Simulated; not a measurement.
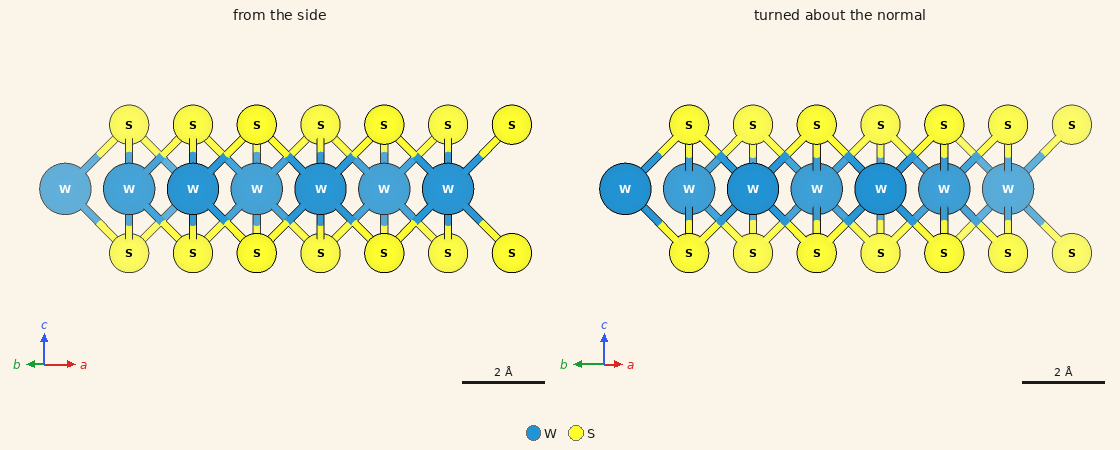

A ball-and-stick picture of a periodic sheet, seen from the side and turned about the normal. The surface normal points up in side views; the vacuum is left out. 3×3 cells are drawn in the plane, with atoms at the edges repeated.

The cell holds 1 W, 2 S.

Which elements lie outermost on each side?

The top face ends in S, the bottom face in S. The two faces are alike.

What height do the atoms span?

About 3.1 Å from the lowest to the highest atom.

Count the planes and say what each contains, starting at the top.

Three planes: S / W / S.

What bonds hold it together?

Each W atom is coordinated by six S in a trigonal prismatic arrangement at about 2.4 Å. The S atoms are each bonded to three W in a trigonal pyramidal arrangement at about 2.4 Å. Not all metal-metal contacts are counted. The bonds build WS2 layers parallel to the surface.

The model was built from a structure listed in the Materials Project. It was relaxed at fixed volume with DFT PBEsol+D3(BJ), scalar-relativistic, plane waves, PAW.

Timing: the PBEsol+D3(BJ) fixed-volume relaxation behind this (3 atoms in its input) took 41 s of wall time on one thread of Intel Xeon Platinum 8488C (Sapphire Rapids), with a peak memory of 0.45 GiB. The host was shared, and the program was a development build.
